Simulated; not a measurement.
# C₂H₄N₂Si: single points with varied inputs

How do the results and run time of C₂H₄N₂Si respond when the settings are drawn wide?

Computed with an electronic-structure code, Gaussian basis. Level: the settings change from run to run.

**1. The molecule**

The structure was relaxed beforehand with PBE0-D4 in a triple-zeta def2 set.

SMILES `N=C[SiH]1C=N1`, 9 atoms, charge 0, spin multiplicity 1.

Atoms are counted from 1 here; the program's logs count them from 0.

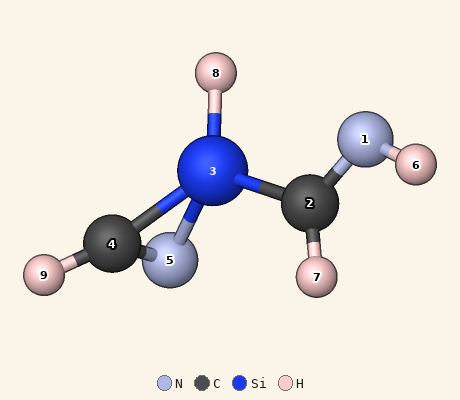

The structure; nitrogen light blue, carbon dark grey, silicon blue, hydrogen pink; atoms are numbered from 1 in the order of the file.

**2. B97/cc-pVTZ**

in.yaml reads:

```yaml
crystal:
  periodic: [false, false, false]
  atoms:
    - {symbol: N, position_ang: [-0.419679, 0.863718, 2.017996]}
    - {symbol: C, position_ang: [-0.324055, 0.847240, 0.751540]}
    - {symbol: Si, position_ang: [0.090831, -0.770567, -0.075420]}
    - {symbol: C, position_ang: [0.758254, -0.810928, -1.728998]}
    - {symbol: N, position_ang: [-0.498895, -1.003255, -1.761151]}
    - {symbol: H, position_ang: [-0.646496, 1.795697, 2.370793]}
    - {symbol: H, position_ang: [-0.470730, 1.738561, 0.123876]}
    - {symbol: H, position_ang: [0.125395, -1.927055, 0.836601]}
    - {symbol: H, position_ang: [1.473975, -0.779610, -2.552338]}
basis:
  gaussian: {orbitals: cc-pVTZ}
hamiltonian: {xc: {name: B97}}
```

Launch:

```sh
$ dft run in.yaml --threads 2 --pin off --events-out ev --progress --plain --max-ram 4352MiB
```

Standard output:

```text
Functional definition: B97
  name "B97"
  cite "Becke, J. Chem. Phys. 107, 8554 (1997) doi:10.1063/1.475007"
  parameter cx = 0.1943
  parameter cx0 = 0.8094
  parameter cx1 = 0.5073
  parameter cx2 = 0.7481
  parameter css0 = 0.1737
  parameter css1 = 2.3487
  parameter css2 = -2.4868
  parameter cos0 = 0.9454
  parameter cos1 = 0.7471
  parameter cos2 = -4.5961
  exchange = spin_sum(e_x_unif_s*poly(b97_u_x, cx0, cx1, cx2)) + cx*exact_x
  correlation = spin_sum(e_c_pw_same_spin*poly(b97_u_same, css0, css1, css2))
      + integral(e_c_pw_opposite_spin*poly(b97_u_opposite, cos0, cos1, cos2))
1202 factors; their error is unknown
mean field evaluation 1: about -12984.4286 eV, gradient 6.6e1 eV
mean field evaluation 2: about -12969.1409 eV, gradient 1.0e2 eV
mean field evaluation 4: about -12993.4670 eV, gradient 7.6e0 eV
mean field evaluation 8: about -12993.5854 eV, gradient 9.2e-2 eV
mean field evaluation 16: about -12993.5982 eV, gradient 4.2e-5 eV
mean field -12993.59820679 eV, -477.5059267225 hartree, gradient 4.2e-5 eV, S^2 0.000000; 0 other end points of the search recorded, 0 dependent functions left out
reference -12993.59823135 eV, -477.5059276248 hartree; 22, 22 occupied and 188, 188 virtual orbitals, 1202 factors
Total energy: -12993.59823135 eV, -477.5059276248 hartree
```

Wall time 6.5 s (2 threads of Arm Neoverse V1, shared host); peak memory 0.38 GiB.

**3. BLYP/pcseg-2**

This run has density fitting with def2-universal-jkfit, D3(BJ) dispersion.

in.yaml, as its differences from that of step 2:

```diff
@@ -13,3 +13,4 @@
 basis:
-  gaussian: {orbitals: cc-pVTZ}
-hamiltonian: {xc: {name: B97}}
+  gaussian: {orbitals: pcseg-2, fitting: {mean_field: def2-universal-jkfit}}
+hamiltonian: {xc: {name: BLYP}, dispersion: d3bj}
+output: {forces: true}
```

The command is unchanged.

Standard output:

```text
Functional definition: BLYP
  name "BLYP"
  cite "Becke, Phys. Rev. A 38, 3098 (1988) doi:10.1103/PhysRevA.38.3098"
  cite "Lee, Yang & Parr, Phys. Rev. B 37, 785 (1988) doi:10.1103/PhysRevB.37.785"
  parameter beta = 0.0042
  parameter a = 0.04918
  parameter b = 0.132
  parameter c = 0.2533
  parameter d = 0.349
  exchange = b88_x(beta = beta)
  correlation = lyp_c(a = a, b = b, c = c, d = d)
504 factors; integrals over basis functions are off by at most 1.2e0 eV
mean field evaluation 1: about -12978.6899 eV, gradient 8.6e1 eV
mean field evaluation 2: about -12917.7426 eV, gradient 1.7e2 eV
mean field evaluation 4: about -12993.9830 eV, gradient 2.6e1 eV
mean field evaluation 8: about -12995.3794 eV, gradient 6.2e-1 eV
mean field evaluation 16: about -12995.3821 eV, gradient 5.6e-5 eV
mean field -12995.38213686 eV, -477.5714849431 hartree, gradient 5.6e-5 eV, S^2 0.000000; 0 other end points of the search recorded, 0 dependent functions left out
the calculation of the forces begins
reference -12995.38253696 eV, -477.5714996465 hartree; 22, 22 occupied and 188, 188 virtual orbitals, 504 factors
Total energy: -12995.80626834 eV, -477.5870714878 hartree
Atom 0 at    -0.419679     0.863718     2.017996 Å, force    -0.030704    -0.160105     0.894604 eV/Å
Atom 1 at    -0.324055     0.847240     0.751540 Å, force     0.076588    -0.102441    -0.805365 eV/Å
Atom 2 at     0.090831    -0.770567    -0.075420 Å, force     0.057502    -0.000687     0.801664 eV/Å
Atom 3 at     0.758254    -0.810928    -1.728998 Å, force     0.681343     0.068606    -0.317213 eV/Å
Atom 4 at    -0.498895    -1.003255    -1.761151 Å, force    -0.807588    -0.177676    -0.519734 eV/Å
Atom 5 at    -0.646496     1.795697     2.370793 Å, force    -0.071343     0.275776     0.179497 eV/Å
Atom 6 at    -0.470730     1.738561     0.123876 Å, force    -0.019240     0.137792    -0.135853 eV/Å
Atom 7 at     0.125395    -1.927055     0.836601 Å, force    -0.002691    -0.050296     0.011752 eV/Å
Atom 8 at     1.473975    -0.779610    -2.552338 Å, force     0.116134     0.009031    -0.109350 eV/Å
Dipole moment:     0.263920     0.339242    -0.054004 e Å
```

Wall time 2.6 s (2 threads of Arm Neoverse V1, shared host).

Largest force 0.977 eV/Å, dipole 2.08 D.

**4. LC-wPBE/def2-mTZVPP**

Options: high accuracy.

in.yaml, as its differences from that of step 3:

```diff
@@ -13,4 +13,4 @@
 basis:
-  gaussian: {orbitals: pcseg-2, fitting: {mean_field: def2-universal-jkfit}}
-hamiltonian: {xc: {name: BLYP}, dispersion: d3bj}
-output: {forces: true}
+  gaussian: {orbitals: def2-mTZVPP}
+hamiltonian: {xc: {name: LC-wPBE}}
+accuracy: high
```

Launched as before.

Standard output:

```text
Functional definition: LC-wPBE
  name "LC-wPBE"
  cite "Vydrov & Scuseria, J. Chem. Phys. 125, 234109 (2006) doi:10.1063/1.2409292"
  cite "Heyd & Scuseria, J. Chem. Phys. 120, 7274 (2004) doi:10.1063/1.1668634"
  cite "Ernzerhof & Perdew, J. Chem. Phys. 109, 3313 (1998) doi:10.1063/1.476928"
  cite "Perdew, Burke & Ernzerhof, Phys. Rev. Lett. 77, 3865 (1996) doi:10.1103/PhysRevLett.77.3865"
  parent pbe
  parameter omega = 0.4/bohr
  exchange = pbe_x_sr(omega) + exact_x_lr(omega)
  correlation = pbe_c
2721 factors; integrals over basis functions are off by at most 1.2e-8 eV
663 factors; integrals over basis functions are off by at most 2.7e-9 eV
mean field evaluation 1: about -12983.7435 eV, gradient 5.5e1 eV
mean field evaluation 2: about -12983.5027 eV, gradient 5.7e1 eV
mean field evaluation 4: about -12989.8062 eV, gradient 2.5e0 eV
mean field evaluation 8: about -12989.8258 eV, gradient 9.9e-2 eV
mean field evaluation 16: about -12989.8259 eV, gradient 1.7e-4 eV
mean field -12989.82585190 eV, -477.3672952370 hartree, gradient 1.2e-8 eV, S^2 0.000000; 0 other end points of the search recorded, 0 dependent functions left out
reference -12989.82585190 eV, -477.3672952370 hartree; 22, 22 occupied and 111, 111 virtual orbitals, 2721 factors
Total energy: -12989.82585190 eV, -477.3672952370 hartree
```

Run time: 7.5 s. Hardware: 2 threads of Arm Neoverse V1, shared host; peak memory 0.52 GiB.

**5. B3LYP5/6-31G**

in.yaml, as its differences from that of step 4:

```diff
@@ -13,4 +13,4 @@
 basis:
-  gaussian: {orbitals: def2-mTZVPP}
-hamiltonian: {xc: {name: LC-wPBE}}
-accuracy: high
+  gaussian: {orbitals: 6-31G}
+hamiltonian: {xc: {name: B3LYP5}}
+output: {forces: true}
```

Launched as before.

Standard output:

```text
Functional definition: B3LYP5
  name "B3LYP5"
  cite "Stephens, Devlin, Chabalowski & Frisch, J. Phys. Chem. 98, 11623 (1994) doi:10.1021/j100096a001"
  cite "Becke, Phys. Rev. A 38, 3098 (1988) doi:10.1103/PhysRevA.38.3098"
  cite "Lee, Yang & Parr, Phys. Rev. B 37, 785 (1988) doi:10.1103/PhysRevB.37.785"
  cite "Vosko, Wilk & Nusair, Can. J. Phys. 58, 1200 (1980) doi:10.1139/p80-159"
  parameter a0 = 0.2
  parameter ax = 0.72
  parameter ac = 0.81
  exchange = (1 - a0 - ax)*slater_x + ax*b88_x + a0*exact_x
  correlation = (1 - ac)*vwn5_c + ac*lyp_c
786 factors; integrals over basis functions are off by at most 2.3e-4 eV
mean field evaluation 1: about -12978.3320 eV, gradient 5.8e1 eV
mean field evaluation 2: about -12962.2825 eV, gradient 9.7e1 eV
mean field evaluation 4: about -12986.1297 eV, gradient 6.4e0 eV
mean field evaluation 8: about -12986.3791 eV, gradient 9.2e-1 eV
mean field evaluation 16: about -12986.3817 eV, gradient 4.5e-5 eV
mean field -12986.38173645 eV, -477.2407263287 hartree, gradient 4.4e-5 eV, S^2 0.000000; 0 other end points of the search recorded, 0 dependent functions left out
the calculation of the forces begins
reference -12986.38195301 eV, -477.2407342871 hartree; 22, 22 occupied and 35, 35 virtual orbitals, 786 factors
Total energy: -12986.38195301 eV, -477.2407342871 hartree
Atom 0 at    -0.419679     0.863718     2.017996 Å, force    -0.054765    -0.093090     1.151571 eV/Å
Atom 1 at    -0.324055     0.847240     0.751540 Å, force     0.042847     0.237188    -1.238712 eV/Å
Atom 2 at     0.090831    -0.770567    -0.075420 Å, force     0.342718     0.161037     3.210135 eV/Å
Atom 3 at     0.758254    -0.810928    -1.728998 Å, force     1.942803     0.140198    -1.628752 eV/Å
Atom 4 at    -0.498895    -1.003255    -1.761151 Å, force    -2.181976    -0.532125    -2.156714 eV/Å
Atom 5 at    -0.646496     1.795697     2.370793 Å, force    -0.113887     0.335172     0.477706 eV/Å
Atom 6 at    -0.470730     1.738561     0.123876 Å, force     0.017101    -0.047213    -0.125922 eV/Å
Atom 7 at     0.125395    -1.927055     0.836601 Å, force     0.008629    -0.216660     0.097388 eV/Å
Atom 8 at     1.473975    -0.779610    -2.552338 Å, force    -0.003471     0.015493     0.213300 eV/Å
Dipole moment:     0.280807     0.418152    -0.007907 e Å
```

Run time: 1.4 s. Hardware: 2 threads of Arm Neoverse V1, shared host.

Largest force 3.232 eV/Å, dipole 2.42 D.

**6. PBE0-DH/aug-pcseg-2**

Set apart from the defaults: a point charge of 1.00 e beside it, the search for lower states set to full.

in.yaml, as its differences from that of step 5:

```diff
@@ -13,4 +13,5 @@
 basis:
-  gaussian: {orbitals: 6-31G}
-hamiltonian: {xc: {name: B3LYP5}}
+  gaussian: {orbitals: aug-pcseg-2, point_charges: [{charge: 1.00, position_ang: [4.181, -0.373, -0.315]}]}
+hamiltonian: {xc: {name: PBE0-DH}}
+scf: {lower_state_search: full}
 output: {forces: true}
```

The command is unchanged.

Standard output:

```text
Functional definition: PBE0-DH
  name "PBE0-DH"
  cite "Brémond & Adamo, J. Chem. Phys. 135, 024106 (2011) doi:10.1063/1.3604569"
  cite "Perdew, Burke & Ernzerhof, Phys. Rev. Lett. 77, 3865 (1996) doi:10.1103/PhysRevLett.77.3865"
  parameter a = 1/2
  parameter c = 1/8
  exchange = (1 - a)*pbe_x + a*exact_x
  correlation = (1 - c)*pbe_c + c*(mp2_os + mp2_ss)
2018 factors; integrals over basis functions are off by at most 9.1e-4 eV
mean field evaluation 1: about -12977.0444 eV, gradient 5.2e1 eV
mean field evaluation 2: about -12977.2103 eV, gradient 5.2e1 eV
mean field evaluation 4: about -12982.4209 eV, gradient 1.8e1 eV
mean field evaluation 8: about -12983.1864 eV, gradient 5.2e-1 eV
mean field evaluation 16: about -12983.1969 eV, gradient 7.4e-4 eV
mean field -12983.19689933 eV, -477.1236857235 hartree, gradient 7.2e-6 eV, S^2 0.000000; 0 other end points of the search recorded, 0 dependent functions left out
9 core orbitals not correlated: weight in the atoms' cores, before any rotation towards them, 1.000 or more for the frozen orbitals, at most 0.000 for the correlated occupied ones
reference -12983.19695134 eV, -477.1236876347 hartree; 13, 13 occupied and 304, 304 virtual orbitals, 2018 factors
second order -28.11743014 eV of doubles, -0.00000000 eV of singles
the calculation of the forces begins
Total energy: -12986.71163011 eV, -477.2528496971 hartree
Atom 0 at    -0.419679     0.863718     2.017996 Å, force     0.108566     0.112531    -0.305591 eV/Å
Atom 1 at    -0.324055     0.847240     0.751540 Å, force     0.005884     0.271953     0.050948 eV/Å
Atom 2 at     0.090831    -0.770567    -0.075420 Å, force    -0.383708     0.006059     0.827697 eV/Å
Atom 3 at     0.758254    -0.810928    -1.728998 Å, force     0.083253    -0.142069    -1.177634 eV/Å
Atom 4 at    -0.498895    -1.003255    -1.761151 Å, force     1.016523     0.191668     0.572253 eV/Å
Atom 5 at    -0.646496     1.795697     2.370793 Å, force    -0.010700    -0.250505    -0.054668 eV/Å
Atom 6 at    -0.470730     1.738561     0.123876 Å, force    -0.023618    -0.164622     0.127369 eV/Å
Atom 7 at     0.125395    -1.927055     0.836601 Å, force     0.056919     0.074933    -0.168008 eV/Å
Atom 8 at     1.473975    -0.779610    -2.552338 Å, force    -0.309743    -0.032684     0.072819 eV/Å
Dipole moment:    -0.454407     0.369187    -0.039475 e Å
```

Run time: 54 s. Hardware: 2 threads of Arm Neoverse V1, shared host; peak memory 1.4 GiB.

Largest force 1.189 eV/Å, dipole 2.82 D.

(Part 1 of 2 ends here.)
